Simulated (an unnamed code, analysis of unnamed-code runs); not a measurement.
# V_F (0) in a 144-atom cell of KPF6 (R-3)

How does the lattice of KPF6 (R-3) respond to V_F at charge 0, and which states lie at the filling edge? The model is a cell of 144 host atoms with 1 F taken out.

Calculated with the unnamed code; plane-wave PAW DFT, PBEsol; relaxation and single points of a defect supercell.

### Step 1. The starting structure

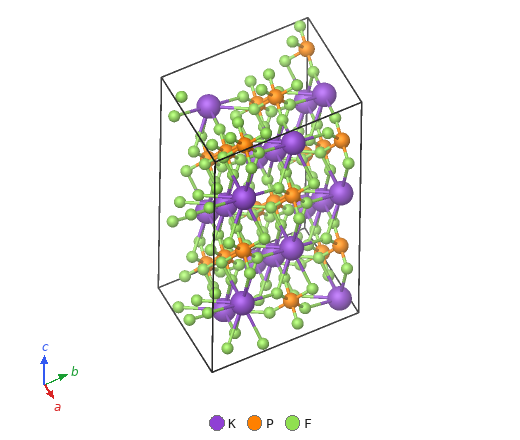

The starting structure, seen slightly off an axis (potassium purple, phosphorus orange, fluorine green). Bonds to atoms that aren't drawn are left out. Some periodic images of atoms are drawn too.

The cell holds 143 atoms: 18 K, 18 P and 107 F. Its edges and angles: a = 12.654 Å, b = 12.654 Å, c = 14.152 Å, α = 90.0°, β = 90.0°, γ = 120.0°. It derives from KPF6 (space group R-3). Nearest the centre at fractional (0.341, 0.566, 0.567): P87 at 1.63 Å, F104 at 2.29 Å, F136 at 2.29 Å, F42 at 2.31 Å, F47 at 2.31 Å, K77 at 2.91 Å, K78 at 2.91 Å, F121 at 2.94 Å.

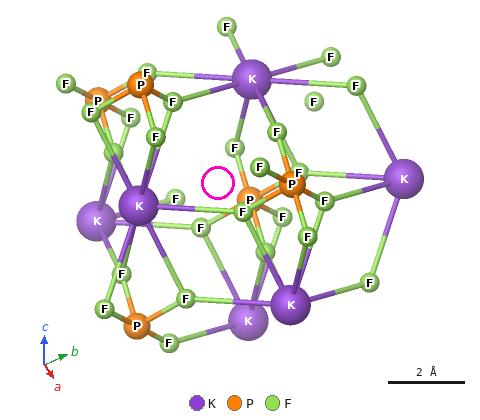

The atoms within 5 Å of the centre. A ring marks the centre wherever it is empty. Bonds to atoms that aren't drawn are left out.

Known beforehand: the electronic dielectric constant, (1.88, 1.88, 1.92), and the static one, (7.64, 7.64, 5.17), from a response run on this crystal (DFPT, PBEsol) at that run's own cell.

The cell's shortest repeat is 12.7 Å.

The run is spin-polarised, with the moment locked to 1 μB.

### Step 2. Relaxing the atoms, PBEsol

Each atom starts 0.05 Å or so off its site in a random direction. Forces are taken at the zone centre alone. The electron count is odd, so at least one spin is unpaired; this run locks the moment at 1 μB.

Input file q0_M1.relax_smeared/input.yaml:

```yaml
crystal:
  lattice:
    - [10.95882841, 6.32708253, 0.0]
    - [-10.95882841, 6.32708253, 0.0]
    - [0.0, 0.0, 7.07608707]
  atoms:
    - { symbol: K, position: [0.0, 0.0, 0.5] }
    - { symbol: K, position: [0.0, 0.33333333, 0.83333333] }
    - { symbol: K, position: [0.0, 0.66666667, 0.16666667] }
    - { symbol: K, position: [0.33333333, 0.0, 0.83333333] }
    - { symbol: K, position: [0.33333333, 0.33333333, 0.16666667] }
    - { symbol: K, position: [0.33333333, 0.66666667, 0.5] }
    - { symbol: K, position: [0.66666667, 0.0, 0.16666667] }
    - { symbol: K, position: [0.66666667, 0.33333333, 0.5] }
    - { symbol: K, position: [0.66666667, 0.66666667, 0.83333333] }
    - { symbol: P, position: [0.0, 0.0, 0.0] }
    - { symbol: P, position: [0.0, 0.33333333, 0.33333333] }
    - { symbol: P, position: [0.0, 0.66666667, 0.66666667] }
    - { symbol: P, position: [0.33333333, 0.0, 0.33333333] }
    - { symbol: P, position: [0.33333333, 0.33333333, 0.66666667] }
    - { symbol: P, position: [0.33333333, 0.66666667, 0.0] }
    - { symbol: P, position: [0.66666667, 0.0, 0.66666667] }
    - { symbol: P, position: [0.66666667, 0.33333333, 0.0] }
    - { symbol: P, position: [0.66666667, 0.66666667, 0.33333333] }
    - { symbol: F, position: [0.00738509, 0.23273033, 0.46695521] }
    - { symbol: F, position: [0.00738509, 0.56606366, 0.80028854] }
    - { symbol: F, position: [0.00738509, 0.89939699, 0.13362188] }
    - { symbol: F, position: [0.34071842, 0.23273033, 0.80028854] }
    - { symbol: F, position: [0.34071842, 0.56606366, 0.13362188] }
    - { symbol: F, position: [0.34071842, 0.89939699, 0.46695521] }
    - { symbol: F, position: [0.67405175, 0.23273033, 0.13362188] }
    - { symbol: F, position: [0.67405175, 0.56606366, 0.46695521] }
    - { symbol: F, position: [0.67405175, 0.89939699, 0.80028854] }
    - { symbol: F, position: [0.10060301, 0.10798809, 0.13362188] }
    - { symbol: F, position: [0.10060301, 0.44132143, 0.46695521] }
    - { symbol: F, position: [0.10060301, 0.77465476, 0.80028854] }
    - { symbol: F, position: [0.43393634, 0.10798809, 0.46695521] }
    - { symbol: F, position: [0.43393634, 0.44132143, 0.80028854] }
    - { symbol: F, position: [0.43393634, 0.77465476, 0.13362188] }
    - { symbol: F, position: [0.76726967, 0.10798809, 0.80028854] }
    - { symbol: F, position: [0.76726967, 0.44132143, 0.13362188] }
    - { symbol: F, position: [0.76726967, 0.77465476, 0.46695521] }
    - { symbol: F, position: [0.10798809, 0.00738509, 0.86637812] }
    - { symbol: F, position: [0.10798809, 0.34071842, 0.19971146] }
    - { symbol: F, position: [0.10798809, 0.67405175, 0.53304479] }
    - { symbol: F, position: [0.44132143, 0.00738509, 0.19971146] }
    - { symbol: F, position: [0.44132143, 0.34071842, 0.53304479] }
    - { symbol: F, position: [0.44132143, 0.67405175, 0.86637812] }
    - { symbol: F, position: [0.77465476, 0.00738509, 0.53304479] }
    - { symbol: F, position: [0.77465476, 0.34071842, 0.86637812] }
    - { symbol: F, position: [0.77465476, 0.67405175, 0.19971146] }
    - { symbol: F, position: [0.23273033, 0.22534524, 0.53304479] }
    - { symbol: F, position: [0.23273033, 0.55867857, 0.86637812] }
    - { symbol: F, position: [0.23273033, 0.89201191, 0.19971146] }
    - { symbol: F, position: [0.56606366, 0.22534524, 0.86637812] }
    - { symbol: F, position: [0.56606366, 0.55867857, 0.19971146] }
    - { symbol: F, position: [0.56606366, 0.89201191, 0.53304479] }
    - { symbol: F, position: [0.89939699, 0.22534524, 0.19971146] }
    - { symbol: F, position: [0.89939699, 0.55867857, 0.53304479] }
    - { symbol: F, position: [0.89939699, 0.89201191, 0.86637812] }
    - { symbol: F, position: [0.32594825, 0.10060301, 0.19971146] }
    - { symbol: F, position: [0.32594825, 0.43393634, 0.53304479] }
    - { symbol: F, position: [0.32594825, 0.76726967, 0.86637812] }
    - { symbol: F, position: [0.65928158, 0.10060301, 0.53304479] }
    - { symbol: F, position: [0.65928158, 0.43393634, 0.86637812] }
    - { symbol: F, position: [0.65928158, 0.76726967, 0.19971146] }
    - { symbol: F, position: [0.99261491, 0.10060301, 0.86637812] }
    - { symbol: F, position: [0.99261491, 0.43393634, 0.19971146] }
    - { symbol: F, position: [0.99261491, 0.76726967, 0.53304479] }
    - { symbol: F, position: [0.22534524, 0.32594825, 0.80028854] }
    - { symbol: F, position: [0.22534524, 0.65928158, 0.13362188] }
    - { symbol: F, position: [0.22534524, 0.99261491, 0.46695521] }
    - { symbol: F, position: [0.55867857, 0.32594825, 0.13362188] }
    - { symbol: F, position: [0.55867857, 0.65928158, 0.46695521] }
    - { symbol: F, position: [0.55867857, 0.99261491, 0.80028854] }
    - { symbol: F, position: [0.89201191, 0.32594825, 0.46695521] }
    - { symbol: F, position: [0.89201191, 0.65928158, 0.80028854] }
    - { symbol: F, position: [0.89201191, 0.99261491, 0.13362188] }
  supercell: [1, 1, 2]
  defects: [{ vacancy: 94 }]
basis:
  ecutwfc: 420
  xc_grid: 2
hamiltonian:
  xc: pbesol
kpoints:
  mp_grid: { grid: [1, 1, 1] }
magnetization:
  spin_polarized: true
  initial_magnetization: 1
  spin_locking: { lock_magnetization: hard }
scf:
  occupations: { method: fermi_dirac, width: 0.01 }
  max_iter: 60
output:
  forces: true
  charged_corrections: { epsilon: [1.88, 1.88, 1.92], static_epsilon: [7.64, 7.64, 5.17] }
relax:
  f_tol: 0.01
  max_steps: 80
  random_displacement: { amplitude: 0.05, seed: 7 }
checkpoint:
  write: "../q0_M1.relax_smeared.run"
  compress: false
  write_wavefunctions: true
  write_every: 100000
```

Command:

```sh
$ dft run input.yaml --threads 4 --pin off --max-ram 15073MiB --backend cpu --events-out ev --progress --plain --runs-dir out
```

Numbers of over 12 decimals in the logs are rounded to 6 here.

Output:

```text
[... repeated set-up lines and file paths are left out, and long positions are rounded to six places ...]
Engine: dft, aarch64-unknown-linux-gnu
Pseudopotentials: kind: paw
Pseudopotential: K, paw, valence charge 9, recommended cutoff 420 eV (normal), K.paw
Pseudopotential: P, paw, valence charge 5, recommended cutoff 420 eV (normal), P.paw
Pseudopotential: F, paw, valence charge 7, recommended cutoff 420 eV (normal), F.paw
Functional definition: PBEsol
  exchange = pbesol_x
  correlation = pbesol_c
Crystal: 143 atoms, lattice volume = 1962.550 Å³
Basis set: ecut = 420 eV, 38339 PW (Γ), exchange–correlation on 180×180×192 points (8 copies of the dense FFT grid, shifted against one another)
Bands: 644, of which v1, the nominal top of the filled ones, is band 501 counted from 1 (500 counted from 0)
Symmetry: 1 space group operations
k-points: 1
Non-local potential: K, projectors of the file, l = 0: 3, l = 1: 2, l = 2: 2
Non-local potential: P, projectors of the file, l = 0: 2, l = 1: 2, l = 2: 2
Non-local potential: F, projectors of the file, l = 0: 2, l = 1: 2, l = 2: 1
PAW form: soft (Blöchl's): semilocal exchange-correlation on the pseudo side does not see the compensation charge
PAW frozen core: K, regenerated for the run's functional, and the local potential with it (the file was generated under x = pbe(κ = 0.804, μ = 0.219515), c = pbe(β = 0.066725))
PAW frozen core: P, regenerated for the run's functional, and the local potential with it (the file was generated under x = pbe(κ = 0.804, μ = 0.219515), c = pbe(β = 0.066725))
PAW frozen core: F, regenerated for the run's functional, and the local potential with it (the file was generated under x = pbe(κ = 0.804, μ = 0.219515), c = pbe(β = 0.066725))
PAW one-centre angular grid: K, 110 points (default); XC on 64 Gauss nodes
PAW one-centre angular grid: P, 110 points (default); XC on 64 Gauss nodes
PAW one-centre angular grid: F, 110 points (default); XC on 64 Gauss nodes
Initial density: superposition of atomic densities (chi_scale 0.1, normalization cell, long waves kept (reshape's long-wave potential 0.19 eV rms))
Starting moments: Σ|m| = 1 μB on 143 of 143 sites
Initial wavefunctions: pseudopotential atomic-orbital guess
Functional: x = pbesol(κ = 0.804, μ = 0.123457), c = pbesol(β = 0.046)
SCF iter   1: F=—  HF=-126423.032749 eV  |F-HF|=—  |Δ(HF+E_count)|=         —  Δρ=3.57e-2 (↑3.54e-2 ↓3.57e-2)  dr2=1.38e2  dr2_m=2.56e-1  M=1.000 μB ∫|m|=1.066 μB  β_m=0.30  ethr=3.10e-3  ⟨swp⟩=10.0  Hψ=7684  notcnv=0  defer=118
preconditioner: auto → Resta (q_TF=auto, 2.439 Å⁻¹)  ε∞=3.5  [insulator: Δε(μ)=2.706 eV  Ē_g=16.511 eV  σ=0.010 eV  W_gap=1.00  n_scr=466 (ndim 8)  ℏωp=26.0 eV  f_vac=0.078  D(μ)=0.00/eV (n_scr^D=0)  ε∞_Penn≈3.5]
spin=Collinear: Resta preconditioning applied to the charge; magnetization (m = ρ↑ − ρ↓) channel mixes plain (no charge-response kernel on spin).
SCF iter   2: F=—  HF=-126392.014133 eV  |F-HF|=—  |Δ(HF+E_count)|=    3.10e1  Δρ=2.47e-2 (↑2.46e-2 ↓2.47e-2)  dr2=6.97e1  dr2_m=1.57e-1  M=1.000 μB ∫|m|=1.054 μB  β_m=0.64  ethr=3.10e-3  ⟨swp⟩=3.0  Hψ=2501  notcnv=0  defer=278
SCF iter   3: F=—  HF=-126359.728833 eV  |F-HF|=—  |Δ(HF+E_count)|=    3.23e1  Δρ=5.09e-3 (↑5.09e-3 ↓5.08e-3)  dr2=3.08e0  dr2_m=1.36e-3  M=1.000 μB ∫|m|=1.040 μB  β_m=0.82  ethr=3.10e-3  ⟨swp⟩=4.5  Hψ=3528  notcnv=0  defer=276
SCF iter   4: F=—  HF=-126358.706054 eV  |F-HF|=—  |Δ(HF+E_count)|=    1.02e0  Δρ=3.60e-3 (↑3.51e-3 ↓3.60e-3)  dr2=5.57e-1  dr2_m=2.43e-4  M=1.000 μB ∫|m|=1.076 μB  β_m=0.73  ethr=3.08e-4  ⟨swp⟩=4.5  Hψ=2149  notcnv=0  defer=276
SCF iter   5: F=—  HF=-126358.577397 eV  |F-HF|=—  |Δ(HF+E_count)|=   1.29e-1  Δρ=8.61e-4 (↑8.52e-4 ↓8.61e-4)  dr2=4.22e-2  dr2_m=3.81e-5  M=1.000 μB ∫|m|=1.046 μB  β_m=0.78  ethr=5.57e-5  ⟨swp⟩=3.5  Hψ=2324  notcnv=0  defer=276
SCF iter   6: F=—  HF=-126358.594077 eV  |F-HF|=—  |Δ(HF+E_count)|=   1.67e-2  Δρ=2.73e-4 (↑2.73e-4 ↓2.67e-4)  dr2=4.85e-3  dr2_m=1.07e-5  M=1.000 μB ∫|m|=1.037 μB  β_m=0.85  ethr=4.22e-6  ⟨swp⟩=3.5  Hψ=2745  notcnv=0  defer=276
SCF iter   7: F=—  HF=-126358.598702 eV  |F-HF|=—  |Δ(HF+E_count)|=   4.63e-3  Δρ=1.78e-4 (↑1.78e-4 ↓1.77e-4)  dr2=1.52e-3  dr2_m=1.75e-6  M=1.000 μB ∫|m|=1.035 μB  β_m=0.73  ethr=4.85e-7  ⟨swp⟩=2.5  Hψ=2025  notcnv=0  defer=276
SCF iter   8: F=—  HF=-126358.597923 eV  |F-HF|=—  |Δ(HF+E_count)|=   7.79e-4  Δρ=4.16e-5 (↑4.16e-5 ↓4.07e-5)  dr2=9.31e-5  dr2_m=3.28e-7  M=1.000 μB ∫|m|=1.035 μB  β_m=0.83  ethr=1.52e-7  ⟨swp⟩=2.5  Hψ=1955  notcnv=0  defer=276
SCF iter   9: F=—  HF=-126358.598039 eV  |F-HF|=—  |Δ(HF+E_count)|=   1.16e-4  Δρ=1.31e-5 (↑1.31e-5 ↓1.29e-5)  dr2=9.73e-6  dr2_m=2.79e-8  M=1.000 μB ∫|m|=1.034 μB  β_m=0.83  ethr=9.30e-9  ⟨swp⟩=3.0  Hψ=2155  notcnv=0  defer=276
SCF iter  10: F=—  HF=-126358.598045 eV  |F-HF|=—  |Δ(HF+E_count)|=   5.29e-6  Δρ=7.99e-6 (↑7.30e-6 ↓7.99e-6)  dr2=2.93e-6  dr2_m=1.22e-8  M=1.000 μB ∫|m|=1.034 μB  β_m=0.74  ethr=2.50e-10  ⟨swp⟩=5.0  Hψ=3916  notcnv=0
SCF iter  11: F=-126358.598045 eV  HF=-126358.598045 eV  |F-HF|=4.51e-8  |Δ(HF+E_count)|=   4.87e-8  Δρ=1.37e-6 (↑1.18e-6 ↓1.37e-6)  dr2=1.74e-7  dr2_m=1.12e-9  M=1.000 μB ∫|m|=1.034 μB  ethr=2.50e-10  ⟨swp⟩=4.0  Hψ=3343  notcnv=0
SCF 1 converged in 11 iterations: F = -126358.598045 eV  dr2 = 1.74e-7
  greatest PAW one-centre occupation: 0.986 electrons in one spin orbital (limit 2), on the K atom at site 77 (counted from 0), in its partial waves of l = 0
relax step   1: F+E_penalty+E_count = -126358.59804476 eV  Δ(F+E_penalty+E_count) = +0.000e0 eV  max|allowed force component| = 4.481e0 eV/Å  Δτ_max = 0.0000 Å  (11 SCF iters, dr2 threshold 2.50e-6 eV, accepted)
[... the SCF cycles and remarks between the steps are left out from here to the last step ...]
relax step   2: F+E_penalty+E_count = -126360.26706491 eV  Δ(F+E_penalty+E_count) = -1.669e0 eV  max|allowed force component| = 3.087e0 eV/Å  Δτ_max = 0.1943 Å  (7 SCF iters, dr2 threshold 1.00e-4 eV, accepted)
relax step   3: F+E_penalty+E_count = -126361.41079505 eV  Δ(F+E_penalty+E_count) = -1.144e0 eV  max|allowed force component| = 1.062e0 eV/Å  Δτ_max = 0.0983 Å  (7 SCF iters, dr2 threshold 1.00e-4 eV, accepted)
relax step   4: F+E_penalty+E_count = -126361.62213525 eV  Δ(F+E_penalty+E_count) = -2.113e-1 eV  max|allowed force component| = 3.554e-1 eV/Å  Δτ_max = 0.2000 Å  (7 SCF iters, dr2 threshold 1.00e-4 eV, accepted)
relax step   5: F+E_penalty+E_count = -126361.66287302 eV  Δ(F+E_penalty+E_count) = -4.074e-2 eV  max|allowed force component| = 1.210e-1 eV/Å  Δτ_max = 0.1420 Å  (7 SCF iters, dr2 threshold 1.41e-5 eV, accepted)
relax step   6: F+E_penalty+E_count = -126361.68199316 eV  Δ(F+E_penalty+E_count) = -1.912e-2 eV  max|allowed force component| = 2.447e-2 eV/Å  Δτ_max = 0.1447 Å  (8 SCF iters, dr2 threshold 1.64e-6 eV, accepted)
relax step   7: F+E_penalty+E_count = -126361.68366443 eV  Δ(F+E_penalty+E_count) = -1.671e-3 eV  max|allowed force component| = 2.165e-2 eV/Å  Δτ_max = 0.0154 Å  (7 SCF iters, accepted)
relax step   8: F+E_penalty+E_count = -126361.68265150 eV  Δ(F+E_penalty+E_count) = +1.013e-3 eV  max|allowed force component| = 1.386e-1 eV/Å  Δτ_max = 0.0129 Å  (7 SCF iters, rejected (line search))
SCF iter   1: F=—  HF=-126361.685783 eV  |F-HF|=—  |Δ(HF+E_count)|=         —  Δρ=4.48e-4 (↑4.38e-4 ↓4.48e-4)  dr2=4.95e-3  dr2_m=7.97e-5  M=1.000 μB ∫|m|=1.038 μB  β_m=0.30  ethr=3.76e-6  ⟨swp⟩=6.5  Hψ=3545  notcnv=0  defer=274
SCF iter   2: F=—  HF=-126361.685098 eV  |F-HF|=—  |Δ(HF+E_count)|=   6.84e-4  Δρ=3.04e-4 (↑2.98e-4 ↓3.04e-4)  dr2=2.02e-3  dr2_m=4.10e-5  M=1.000 μB ∫|m|=1.038 μB  β_m=0.55  ethr=4.95e-7  ⟨swp⟩=2.0  Hψ=1859  notcnv=0  defer=274
SCF iter   3: F=—  HF=-126361.684777 eV  |F-HF|=—  |Δ(HF+E_count)|=   3.22e-4  Δρ=5.27e-5 (↑5.24e-5 ↓5.27e-5)  dr2=7.95e-5  dr2_m=1.71e-6  M=1.000 μB ∫|m|=1.038 μB  β_m=0.60  ethr=2.02e-7  ⟨swp⟩=2.0  Hψ=2006  notcnv=0  defer=274
SCF iter   4: F=—  HF=-126361.683971 eV  |F-HF|=—  |Δ(HF+E_count)|=   8.06e-4  Δρ=1.48e-5 (↑1.48e-5 ↓1.42e-5)  dr2=1.07e-5  dr2_m=1.21e-7  M=1.000 μB ∫|m|=1.038 μB  β_m=0.64  ethr=7.94e-9  ⟨swp⟩=3.0  Hψ=2083  notcnv=0  defer=274
SCF iter   5: F=—  HF=-126361.683970 eV  |F-HF|=—  |Δ(HF+E_count)|=   3.91e-7  Δρ=4.98e-6 (↑4.91e-6 ↓4.98e-6)  dr2=1.15e-6  dr2_m=1.11e-8  M=1.000 μB ∫|m|=1.038 μB  β_m=0.78  ethr=1.07e-9  ⟨swp⟩=2.5  Hψ=2024  notcnv=0  defer=274
SCF iter   6: F=—  HF=-126361.683971 eV  |F-HF|=—  |Δ(HF+E_count)|=   4.52e-7  Δρ=2.55e-6 (↑2.53e-6 ↓2.55e-6)  dr2=3.20e-7  dr2_m=8.07e-10  M=1.000 μB ∫|m|=1.038 μB  β_m=0.71  ethr=1.15e-10  ⟨swp⟩=3.0  Hψ=2221  notcnv=0  defer=274
SCF iter   7: F=-126361.683971 eV  HF=-126361.683971 eV  |F-HF|=1.72e-9  |Δ(HF+E_count)|=   1.74e-8  Δρ=7.03e-7 (↑7.01e-7 ↓7.03e-7)  dr2=2.67e-8  dr2_m=1.78e-10  M=1.000 μB ∫|m|=1.038 μB  ethr=9.99e-12  ⟨swp⟩=4.0  Hψ=3733  notcnv=0
SCF 9 converged in 7 iterations: F = -126361.683971 eV  dr2 = 2.67e-8
relax step   9: F+E_penalty+E_count = -126361.68397071 eV  Δ(F+E_penalty+E_count) = -3.063e-4 eV  max|allowed force component| = 3.456e-3 eV/Å  Δτ_max = 0.0064 Å  (7 SCF iters, accepted)
NSCF: frozen V_eff on 1 k-points
the band table was solved once a step of the walk had ended and its energy, with any forces and stress, was formed, with the checks that follow a solve (4883 applications of the Hamiltonian). They found nothing against the state; [...]
SCF converged after 7 iterations
Stability checked in part: among states of this total moment the steps that led to this state did not find it unstable. No probe was made; neither looks for a lower state of another moment (fixed_total_moment; see scf.lower_state_search)
Magnetization: 1.0000 μB (501.0000 up, 500.0000 down)
Absolute magnetization: 1.0450 μB (∫|ρ↑−ρ↓|, with the PAW one-centre terms)
Spin contamination: 0.0014 ħ² per cell (⟨S²⟩ above its minimum at these occupations)
Per-site moments (μB) at R_I (Å): [(1.6517888608717032e-6, 1.195213), (0.00028626, 1.170297), (1.9256215691127876e-6, 1.195405), [... 140 left out ...]
Free energy (F): -126361.683971 eV
Harris-Foulkes:  -126361.683971 eV  (|F-HF|=1.72e-9)
Internal energy: -126361.683971 eV  (E = F + TS)
E sigma→0 (E₀):  -126361.683971 eV
Fermi energy:    5.122107 (↑ 6.011478, ↓ 3.215267) eV
--- Per-component energies (eV) ---
  E_band       = -7813.503470
  E_kinetic    = 28171.743416
  E_local      = -85423.519817  (includes V_loc(G=0)·N_el)
  E_nonlocal   = 8636.615645
  E_hartree    = 31735.384942
  E_xc         = -11957.325928
  E_vxc        = -14947.080361  (∫ρ·V_xc dr)
  E_paw        = -44413.718137  (= ΣΔE_a)
  E_vpaw       = -7722.251734  (= ΣTr[D̂ρ^β])
  E_aug_tail   = 0.221149  (compensation charges beyond the density's cutoff)
  E_ewald      = -53118.398264
  E_core_change = 7.313024  (= ΣΔE_core)
  E_smearing   = -0.000000  (= −TS)
  E_closure    = -0.000000  (closes the sum)
  Σ components = -126361.683971   (vs F -126361.683971, Δ=0.00e0)
--- Forces (eV/Å), atoms counted from 1 ---
  atom   1  K      0.00030144     0.00026510     0.00004239
  atom   2  K     -0.00022677     0.00003240     0.00023031
  [... 39 atoms left out ...]
  atom  42  F      0.00143528     0.00030031    -0.00016768
  [... 4 atoms left out ...]
  atom  47  F      0.00018542    -0.00106439    -0.00045848
  [... 29 atoms left out ...]
  atom  77  K     -0.00008357     0.00009673    -0.00060570
  atom  78  K      0.00076841    -0.00013990    -0.00075906
  [... 8 atoms left out ...]
  atom  87  P     -0.00009404    -0.00024195     0.00345650
  [... 16 atoms left out ...]
  atom 104  F     -0.00066689     0.00028952    -0.00076564
  [... 4 atoms left out ...]
  atom 109  F      0.00019987    -0.00006637    -0.00018881
  [... 11 atoms left out ...]
  atom 121  F     -0.00062004     0.00009374     0.00022103
  [... 5 atoms left out ...]
  atom 127  F     -0.00028599     0.00013252     0.00072186
  [... 8 atoms left out ...]
  atom 136  F     -0.00047088     0.00005603    -0.00059980
  [... 7 atoms left out ...]
  max |Σ_I F_I| component: 3.69e-5 eV/Å
--- Band table (eV) ---
  k-point 0 ↑: bands = ["-25.1748", "-25.1079", "-25.1058", "-25.1040", [... 636 left out ...] "13.8002", "13.8120", "13.8162", "13.8252"]
  k-point 0 ↓: bands = ["-25.1741", "-25.1079", "-25.1057", "-25.1040", [... 636 left out ...] "13.8018", "13.8125", "13.8181", "13.8284"]
--- Relaxed structure (9 steps of the walk, 8 accepted, 0 SCFs on fresh bases) ---
  F+E_penalty+E_count = -126361.68397071 eV   max|allowed force component| = 3.456e-3 eV/Å
  atoms:
    - { symbol: K, position: [-0.000337, 0.000143, 0.250276] }
    - { symbol: K, position: [0.004181, 0.337510, 0.416140] }
    [... 39 atoms left out ...]
    - { symbol: F, position: [0.444386, 0.677740, 0.427563] }
    [... 4 atoms left out ...]
    - { symbol: F, position: [0.229588, 0.559754, 0.427493] }
    [... 29 atoms left out ...]
    - { symbol: K, position: [0.332961, 0.321156, 0.584378] }
    - { symbol: K, position: [0.332693, 0.672303, 0.751551] }
    [... 8 atoms left out ...]
    - { symbol: P, position: [0.333789, 0.665398, 0.499596] }
    [... 16 atoms left out ...]
    - { symbol: F, position: [0.437890, 0.768678, 0.573010] }
    [... 4 atoms left out ...]
    - { symbol: F, position: [0.116112, 0.348933, 0.600563] }
    [... 11 atoms left out ...]
    - { symbol: F, position: [0.557278, 0.559776, 0.599193] }
    [... 5 atoms left out ...]
    - { symbol: F, position: [0.326600, 0.432139, 0.763437] }
    [... 8 atoms left out ...]
    - { symbol: F, position: [0.223626, 0.651076, 0.572918] }
    [... 7 atoms left out ...]
```

It took 12 min on 4 threads of Arm Neoverse V1, shared host; peak memory 6.7 GiB.

(Part 1 of 2 ends here.)

[Logs are printed without paths, hosts, clocks, repeated set-up lines and the standing remarks that a program may print on its own settings, such as how far it seeks lower states.]

[Hosts, paths, dates, database ids (printed as entryN), source tags and the programs' standing remarks are cut or masked in the printed files.]

[A defect's name tells the site on which it was built; relaxed atoms can leave that site.]

[For some hosts the program warned that the k-mesh of the response run may be too coarse for force constants and the static dielectric constant; such warnings are not shown here.]
